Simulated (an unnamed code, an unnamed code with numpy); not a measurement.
# AcClO: photoexcited carriers and the lattice, part 2 of 2

What does a dense electron–hole plasma do to the lattice of AcClO?

unnamed code; DFT LDA, scalar-relativistic, plane waves, PAW.

So far: Starting point; Run at the given cell.

The database entry behind the starting cell is an old determination (1949), so it need not match the best structure at ambient conditions.

### 3. Ground state, excited electrons 0 e/cell

A single point: the atoms stay put, and the electrons are solved self-consistently.

File input.yaml:

```yaml
crystal:
  lattice:
    - [4.25, 0.0, 0.0]
    - [0.0, 4.25, 0.0]
    - [0.0, 0.0, 7.08]
  atoms:
    - { symbol: Ac, position: [0.0, 0.5, 0.1761645529] }
    - { symbol: Ac, position: [0.5, 0.0, 0.8238354471] }
    - { symbol: Cl, position: [0.0, 0.5, 0.6330510233] }
    - { symbol: Cl, position: [0.5, 0.0, 0.3669489767] }
    - { symbol: O, position: [0.0, 0.0, 0.0] }
    - { symbol: O, position: [0.5, 0.5, 0.0] }
kpoints:
  mp_grid: { grid: [8, 8, 6] }
hamiltonian:
  xc: lda
scf:
  occupations: { method: fermi_dirac, width: 0.026 }
  n_extra_bands: 12
output:
  forces: true
  stress: true
  eigenvalues: true
  populations: true
```

Started as:

```bash
$ dft run input.yaml --threads 4 --pin off --max-ram 9216MiB --backend cpu --events-out ev --progress --plain --runs-dir out
```

Numbers of over 12 decimals in the logs are rounded to 6 here.

The program printed:

```text
[...]
Crystal: 6 atoms, lattice volume = 127.883 Å³
Basis set: ecut = 590 eV, 4193 PW (Γ)
Bands: 46, of which v1, the nominal top of the filled ones, is band 34 counted from 1 (33 counted from 0)
Symmetry: 16 space group operations
[...]
k-points: 60 of 384
[...]
SCF iter   1: F=—  HF=-34570.783036 eV  |F-HF|=—  |Δ(HF+E_count)|=         —  Δρ=7.05e-2  dr2=1.66e1  ethr=3.10e-3  ⟨swp⟩=14.9  Hψ=18594  notcnv=0  defer=4
[...]
SCF iter   9: F=-34565.422068 eV  HF=-34565.422068 eV  |F-HF|=5.79e-9  |Δ(HF+E_count)|=   8.04e-8  Δρ=4.79e-6  dr2=2.17e-8  ethr=1.47e-10  ⟨swp⟩=19.9  Hψ=23089  notcnv=0
SCF 1 converged in 9 iterations: F = -34565.422068 eV  dr2 = 2.17e-8
[...]
SCF converged after 9 iterations
Free energy (F): -34565.422068 eV
[...]
Internal energy: -34565.422068 eV  (E = F + TS)
E sigma→0 (E₀):  -34565.422068 eV
Fermi energy:    10.975259 eV
[...]
--- Forces (eV/Å), atoms counted from 1 ---
  atom   1  Ac     0.00000000     0.00000000     0.00033144
  atom   2  Ac     0.00000000     0.00000000    -0.00033144
  atom   3  Cl     0.00000000     0.00000000    -0.00070369
  atom   4  Cl     0.00000000     0.00000000     0.00070369
  atom   5  O      0.00000000     0.00000000    -0.00000000
  atom   6  O      0.00000000     0.00000000    -0.00000000
  max |Σ_I F_I| component: 2.78e-17 eV/Å
--- Stress (GPa, compression-positive) ---
       -4.178435       0.000000       0.000000
        0.000000      -4.178435       0.000000
        0.000000       0.000000      -3.559082
  P = ⅓ Tr σ = -3.9720 GPa (-39.720 kbar)
--- Band table (eV; the first three rows and the last of 60) ---
  k-point 0: bands = [... 30 lower, 7.6825, 8.3501, 8.7590, 8.7590, 13.0886, 13.5655, 14.4383, 14.7781, ... 8 higher]
  k-point 1: bands = [... 30 lower, 7.7219, 8.2344, 8.7332, 8.7332, 13.1975, 13.7460, 14.7085, 14.8008, ... 8 higher]
  k-point 2: bands = [... 30 lower, 7.8148, 7.9812, 8.6716, 8.6716, 13.5069, 14.2001, 14.4962, 14.8524, ... 8 higher]
  k-point 59: bands = [... 30 lower, 8.2665, 8.2665, 8.5852, 8.5852, 15.2668, 15.2668, 15.4165, 15.4165, ... 8 higher]
--- Löwdin populations: 6 sites ---
  site symbol       q [e]
     0     Ac     20.4408
     1     Ac     20.4408
     2     Cl      7.1273
     3     Cl      7.1273
     4      O      6.3906
     5      O      6.3906
  spilling = 0.001214 (of n_electrons = 68.000000)
```

Run time: 11 s. Hardware: 4 threads of Arm Neoverse V2, shared host; peak memory 0.96 GiB; 44 s of CPU time.

This step gave:

```
VBM k                        : 0, 0.25, -0.5
gap on the ground-state mesh : 4.321 eV
```

At this level the gap is 4.32 eV on the k-mesh of the self-consistent run, which can miss the band edges.

### 4. Phonons, excited electrons 0 e/cell

The force constants come from forces on displaced atoms.

Edit input.yaml of step 3 so:

```diff
@@ -20,5 +20,5 @@
 output:
-  forces: true
-  stress: true
   eigenvalues: true
-  populations: true
+phonons:
+  method: fd
+  supercell: [1, 1, 1]
```

The program printed:

```text
[...]
Crystal: 6 atoms, lattice volume = 127.883 Å³
Basis set: ecut = 590 eV, 4193 PW (Γ)
Bands: 46, of which v1, the nominal top of the filled ones, is band 34 counted from 1 (33 counted from 0)
Symmetry: 16 space group operations
k-points: 60 of 384
[...]
SCF iter   1: F=—  HF=-34570.783036 eV  |F-HF|=—  |Δ(HF+E_count)|=         —  Δρ=7.05e-2  dr2=1.66e1  ethr=3.10e-3  ⟨swp⟩=14.9  Hψ=18594  notcnv=0  defer=4
[...]
SCF iter  11: F=-34565.422068 eV  HF=-34565.422068 eV  |F-HF|=1.46e-11  |Δ(HF+E_count)|=  7.28e-12  Δρ=1.76e-7  dr2=3.14e-11  ethr=1.00e-12  ⟨swp⟩=21.9  Hψ=21899  notcnv=0
SCF 1 converged in 11 iterations: F = -34565.422068 eV  dr2 = 3.14e-11
[...]
Symmetry: 1 space group operations
k-points: 196 of 384 (time reversal used)
[...]
SCF iter   8: F=-34565.422046 eV  HF=-34565.422046 eV  |F-HF|=7.28e-12  |Δ(HF+E_count)|=    0.00e0  Δρ=2.28e-8  dr2=5.31e-13  ethr=1.00e-12  ⟨swp⟩=6.1  Hψ=37529  notcnv=0
SCF 2 converged in 8 iterations: F = -34565.422046 eV  dr2 = 5.31e-13
[...]
Symmetry: 2 space group operations
k-points: 114 of 384 (time reversal used)
[...]
SCF iter   7: F=-34565.422043 eV  HF=-34565.422043 eV  |F-HF|=0.00e0  |Δ(HF+E_count)|=  7.28e-12  Δρ=5.66e-8  dr2=4.67e-12  ethr=1.00e-12  ⟨swp⟩=7.0  Hψ=24773  notcnv=0
SCF 3 converged in 7 iterations: F = -34565.422043 eV  dr2 = 4.67e-12
[...]
SCF iter   4: F=-34565.422042 eV  HF=-34565.422042 eV  |F-HF|=7.28e-12  |Δ(HF+E_count)|=  4.37e-11  Δρ=4.29e-8  dr2=2.41e-12  ethr=1.00e-12  ⟨swp⟩=6.0  Hψ=25582  notcnv=0
SCF 4 converged in 4 iterations: F = -34565.422042 eV  dr2 = 2.41e-12
[...]
SCF iter   7: F=-34565.422060 eV  HF=-34565.422060 eV  |F-HF|=7.28e-12  |Δ(HF+E_count)|=  7.28e-12  Δρ=2.62e-8  dr2=9.12e-13  ethr=1.00e-12  ⟨swp⟩=6.0  Hψ=22253  notcnv=0
SCF 5 converged in 7 iterations: F = -34565.422060 eV  dr2 = 9.12e-13
[...]
SCF iter   3: F=-34565.422062 eV  HF=-34565.422062 eV  |F-HF|=2.18e-11  |Δ(HF+E_count)|=  2.91e-11  Δρ=6.49e-8  dr2=4.67e-12  ethr=1.00e-12  ⟨swp⟩=5.6  Hψ=24413  notcnv=0
SCF 6 converged in 3 iterations: F = -34565.422062 eV  dr2 = 4.67e-12
SCF converged after 11 iterations
Free energy (F): -34565.422068 eV
[...]
Internal energy: -34565.422068 eV  (E = F + TS)
E sigma→0 (E₀):  -34565.422068 eV
Fermi energy:    10.975281 eV
[...]
--- Forces (eV/Å), atoms counted from 1 ---
  atom   1  Ac     0.00000000     0.00000000     0.00028564
  atom   2  Ac     0.00000000     0.00000000    -0.00028564
  atom   3  Cl     0.00000000     0.00000000    -0.00070453
  atom   4  Cl     0.00000000     0.00000000     0.00070453
  atom   5  O      0.00000000     0.00000000     0.00000000
  atom   6  O      0.00000000     0.00000000     0.00000000
  max |Σ_I F_I| component: 0.00e0 eV/Å
--- Band table (eV; the first three rows and the last of 60) ---
  k-point 0: bands = [... 30 lower, 7.6825, 8.3501, 8.7590, 8.7590, 13.0887, 13.5655, 14.4383, 14.7782, ... 8 higher]
  k-point 1: bands = [... 30 lower, 7.7220, 8.2344, 8.7332, 8.7332, 13.1975, 13.7460, 14.7085, 14.8009, ... 8 higher]
  k-point 2: bands = [... 30 lower, 7.8148, 7.9812, 8.6716, 8.6716, 13.5069, 14.2001, 14.4962, 14.8524, ... 8 higher]
  k-point 59: bands = [... 30 lower, 8.2666, 8.2666, 8.5853, 8.5853, 15.2668, 15.2668, 15.4165, 15.4165, ... 8 higher]
--- Phonons: 5 displaced members + reference (amplitude 0.0025 Å, Σ member SCF iterations 29) ---
  symmetry images taken by strict's conditions (phonons.symmetry_images: auto; settled by no image being taken that strict refuses)
  ASR residual: 2.950e-4 → 0.000e0 eV/Å²; symmetrization residual: 3.032e-4 eV/Å²
  largest component of a force at the reference: 7.0e-4 eV/Å
  ASR residual per site (eV/Å²): 9.94e-6 9.94e-6 1.55e-4 1.55e-4 2.95e-4 2.95e-4
  Γ frequencies (cm⁻¹): 0.00 0.00 0.00 94.65 94.65 97.56 97.56 127.25 139.03 139.11 139.11 173.43 291.98 291.98 317.35 392.10 392.10 434.82
  density of states and harmonic sums: on the 15×15×9 q-mesh, interpolated from the force constants of a 1×1×1 supercell (no non-analytic term)
  largest difference from the sums on the solved wave vectors: F 5.98e-1 eV, S 8.53e-4 and C_V 2.55e-4 eV/K
  zero-point energy: 0.211961 eV/cell   skipped modes (ω ≤ 0): 16, of them read as no rigid motion or as one in doubt: 13 (4.346e-2 modes/cell left out, lowest -42.63 cm⁻¹)   left out of the sums: 2.50e-3 of the cell's modes: C_V's classical limit lies that fraction below 3 k_B per atom; for a crystal, a wire or a layer, F and S can be off by more, and a phonons.interpolated_qmesh denser along its periods is the remedy for the sampling
```

It took 95 s on 4 threads; peak memory 1.8 GiB; 6.3 min of CPU time.

Numbers from this step:

```
point group : 4/mmm
```

### 5. Self-consistent run, excited carriers

Edit input.yaml of step 4 so:

```diff
@@ -17,8 +17,8 @@
 scf:
-  occupations: { method: fermi_dirac, width: 0.026 }
+  occupations: { method: fermi_dirac, width: 0.026, conduction_electrons: 0.06 }
   n_extra_bands: 12
 output:
+  forces: true
+  stress: true
   eigenvalues: true
-phonons:
-  method: fd
-  supercell: [1, 1, 1]
+  populations: true
```

The program printed:

```text
[...]
Crystal: 6 atoms, lattice volume = 127.883 Å³
Basis set: ecut = 590 eV, 4193 PW (Γ)
Bands: 47, of which v1, the nominal top of the filled ones, is band 34 counted from 1 (33 counted from 0)
Symmetry: 16 space group operations
[...]
k-points: 60 of 384
[...]
k-point 2: bands = [... 30 lower, 7.8052, 7.9520, 8.6072, 8.6072, 13.5155, 14.2048, 14.4994, 14.8242, ... 9 higher]
  k-point 59: bands = [... 30 lower, 8.2209, 8.2209, 8.5180, 8.5180, 15.2489, 15.2489, 15.3996, 15.3996, ... 9 higher]
--- Löwdin populations: 6 sites ---
  site symbol       q [e]
     0     Ac     20.4520
     1     Ac     20.4520
     2     Cl      7.1206
     3     Cl      7.1206
     4      O      6.3839
     5      O      6.3839
  spilling = 0.001279 (of n_electrons = 68.000000)
[key lines of the parts left out:]
SCF converged after 10 iterations
Free energy (F): -34565.148842 eV
Fermi energy:    11.102394 (holes 8.727916, electrons 13.476873) eV
P = ⅓ Tr σ = -3.9455 GPa (-39.455 kbar)
```

Elapsed: 12 s, on 4 threads; peak memory 0.94 GiB.

Forces of up to 0.22 eV/Å remain, so this geometry is not at rest at this level.

### 6. Phonons, excited electrons 0.06 e/cell

Edit input.yaml of step 5 so:

```diff
@@ -20,5 +20,5 @@
 output:
-  forces: true
-  stress: true
   eigenvalues: true
-  populations: true
+phonons:
+  method: fd
+  supercell: [1, 1, 1]
```

The program printed:

```text
[...]
Crystal: 6 atoms, lattice volume = 127.883 Å³
Basis set: ecut = 590 eV, 4193 PW (Γ)
Bands: 47, of which v1, the nominal top of the filled ones, is band 34 counted from 1 (33 counted from 0)
Symmetry: 16 space group operations
k-points: 60 of 384
[...]
SCF iter   1: F=—  HF=-34570.636701 eV  |F-HF|=—  |Δ(HF+E_count)|=         —  Δρ=7.17e-2  dr2=1.74e1  ethr=3.10e-3  ⟨swp⟩=14.8  Hψ=19077  notcnv=0  defer=22
[...]
k-point 2: bands = [... 30 lower, 7.8052, 7.9520, 8.6072, 8.6072, 13.5155, 14.2048, 14.4994, 14.8242, ... 9 higher]
  k-point 59: bands = [... 30 lower, 8.2209, 8.2209, 8.5180, 8.5180, 15.2489, 15.2489, 15.3996, 15.3996, ... 9 higher]
[...]
ASR residual: 1.079e-3 → 0.000e0 eV/Å²; symmetrization residual: 7.386e-4 eV/Å²
  largest component of a force at the reference: 2.2e-1 eV/Å
  ASR residual per site (eV/Å²): 1.08e-3 1.08e-3 9.06e-5 9.06e-5 7.48e-4 7.48e-4
[...]
[key lines of the parts left out:]
SCF converged after 14 iterations
Free energy (F): -34565.148842 eV
Fermi energy:    11.102374 (holes 8.727902, electrons 13.476846) eV
```

Wall time 1.8 min (4 threads); peak memory 1.8 GiB.

### 7. Self-consistent run, excited carriers

input.yaml, the sections that differ from step 6:

```yaml
scf:
  occupations: { method: fermi_dirac, width: 0.026, conduction_electrons: 0.24 }
  n_extra_bands: 12
output:
  forces: true
  stress: true
  eigenvalues: true
  populations: true
# crystal, kpoints, hamiltonian: as in step 6
# phonons: removed
```

The program printed:

```text
[...]
Crystal: 6 atoms, lattice volume = 127.883 Å³
Basis set: ecut = 590 eV, 4193 PW (Γ)
Bands: 47, of which v1, the nominal top of the filled ones, is band 34 counted from 1 (33 counted from 0)
Symmetry: 16 space group operations
[...]
k-points: 60 of 384
[...]
k-point 2: bands = [... 30 lower, 7.7765, 7.8750, 8.4535, 8.4535, 13.5385, 14.2130, 14.5108, 14.7588, ... 9 higher]
  k-point 59: bands = [... 30 lower, 8.1049, 8.1049, 8.3566, 8.3566, 15.2083, 15.2083, 15.3565, 15.3565, ... 9 higher]
--- Löwdin populations: 6 sites ---
  site symbol       q [e]
     0     Ac     20.4873
     1     Ac     20.4873
     2     Cl      7.0976
     3     Cl      7.0976
     4      O      6.3665
     5      O      6.3665
  spilling = 0.001430 (of n_electrons = 68.000000)
[key lines of the parts left out:]
SCF converged after 11 iterations
Free energy (F): -34564.227985 eV
Fermi energy:    11.249010 (holes 8.518913, electrons 13.979106) eV
P = ⅓ Tr σ = -3.5887 GPa (-35.887 kbar)
```

Run time: 12 s. Hardware: 4 threads; peak memory 0.94 GiB; 48 s of CPU time.

### 8. Phonons, excited electrons 0.24 e/cell

Edit input.yaml of step 7 so:

```diff
@@ -20,5 +20,5 @@
 output:
-  forces: true
-  stress: true
   eigenvalues: true
-  populations: true
+phonons:
+  method: fd
+  supercell: [1, 1, 1]
```

The program printed:

```text
[...]
Crystal: 6 atoms, lattice volume = 127.883 Å³
Basis set: ecut = 590 eV, 4193 PW (Γ)
Bands: 47, of which v1, the nominal top of the filled ones, is band 34 counted from 1 (33 counted from 0)
Symmetry: 16 space group operations
k-points: 60 of 384
[...]
SCF iter   1: F=—  HF=-34570.142719 eV  |F-HF|=—  |Δ(HF+E_count)|=         —  Δρ=7.49e-2  dr2=1.97e1  ethr=3.10e-3  ⟨swp⟩=14.8  Hψ=19077  notcnv=0  defer=22
[...]
k-point 2: bands = [... 30 lower, 7.7764, 7.8750, 8.4535, 8.4535, 13.5384, 14.2130, 14.5107, 14.7588, ... 9 higher]
  k-point 59: bands = [... 30 lower, 8.1050, 8.1050, 8.3566, 8.3566, 15.2083, 15.2083, 15.3565, 15.3565, ... 9 higher]
[...]
ASR residual: 8.405e-4 → 0.000e0 eV/Å²; symmetrization residual: 2.266e-4 eV/Å²
  largest component of a force at the reference: 7.4e-1 eV/Å
  ASR residual per site (eV/Å²): 3.36e-4 3.36e-4 7.22e-5 7.22e-5 8.41e-4 8.41e-4
[...]
[key lines of the parts left out:]
SCF converged after 14 iterations
Free energy (F): -34564.227985 eV
Fermi energy:    11.249008 (holes 8.518921, electrons 13.979094) eV
```

Run time: 2.1 min. Hardware: 4 threads; peak memory 1.8 GiB; 8.1 min of CPU time.

### 9. The series

This step: DFT LDA, scalar-relativistic, plane waves, PAW (unnamed code with numpy post-processing).

At the cell of the ground state; adiabatic phonons, no LO-TO term. Series, by row:

| x electrons a cell held in the conduction bands (e/cell) | carriers (cm^-3) | pressure change (GPa) | gap between the band sets (eV) | Fermi level - valence top (eV) | largest force component (eV/Å) | highest Γ mode (cm⁻¹) | lowest optical Γ mode (cm⁻¹) | lowest mode off Γ (cm⁻¹) |
| --- | --- | --- | --- | --- | --- | --- | --- | --- |
| 0 | 0 | 0 | 4.321 | - | 7.00e-4 | 434.8 | 94.7 | - |
| 0.06 | 4.69e20 | 0.026 | 4.394 | - | 0.2222 | 419.8 | 94.9 | - |
| 0.24 | 1.88e21 | 0.383 | 4.549 | - | 0.7425 | 379.4 | 95 | - |

The frequency by x electrons a cell held in the conduction bands:

| x electrons a cell held in the conduction bands (e/cell) | highest Γ mode (cm⁻¹) | lowest optical Γ mode (cm⁻¹) |
| --- | --- | --- |
| 0.0000 | 435 | 94.7 |
| 0.0600 | 420 | 94.9 |
| 0.2400 | 379 | 95 |

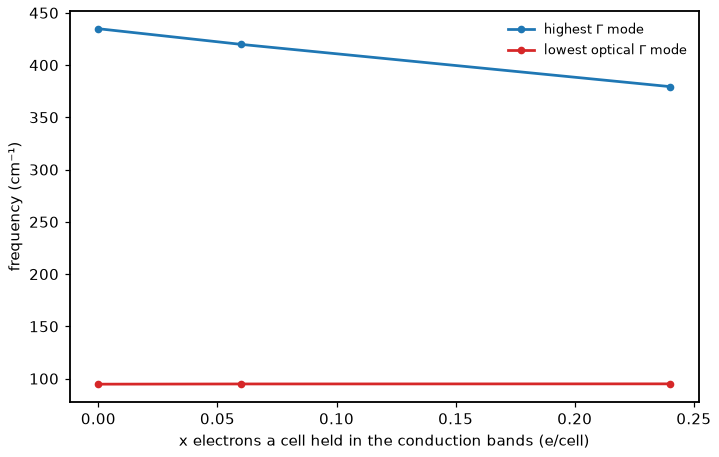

Frequency, plotted against x electrons a cell held in the conduction bands.

### 10. Outcome

| Property | Result |
| --- | --- |
| x electrons a cell held in the conduction bands (e/cell), first and last | 0 and 0.24 |
| carriers (cm^-3), first and last | 0 and 1.88e21 |
| pressure change (GPa), first and last | 0 and 0.383 |
| gap between the band sets (eV), first and last | 4.321 and 4.549 |
| largest force component (eV/Å), first and last | 7.00e-4 and 0.7425 |
| highest Γ mode (cm⁻¹), first and last | 434.8 and 379.4 |
| lowest optical Γ mode (cm⁻¹), first and last | 94.7 and 95 |

In words: With 0.24 excited electrons a cell the highest zone-centre frequency falls by 12.7 %. The highest zone-centre frequency goes from 435 to 379 cm⁻¹ at the last point. At the last point the carriers raise the mean pressure on the clamped cell by 0.4 GPa. Frequencies are ranked by size, not followed by pattern, so where modes cross a single mode can soften far more than these figures show. In the members of the series only the zone centre was solved for the phonons. The ions stay at their ground-state places. The gap column is the Kohn–Sham value and leaves out the change in screened exchange among the carriers. Electrons and holes keep separate Fermi levels, as after a light pulse and before recombination. Spin–orbit coupling is left out, which can shift and split bands of the heavier elements.

[Launcher and loader lines and one remark on files are left out of these logs.]

[Logs are printed without paths, hosts, clocks, repeated set-up lines and the standing remarks that a program may print on its own settings, such as how far it seeks lower states.]

[Hosts, paths, dates, database ids (printed as entryN), source tags and the programs' standing remarks are cut or masked in the printed files.]
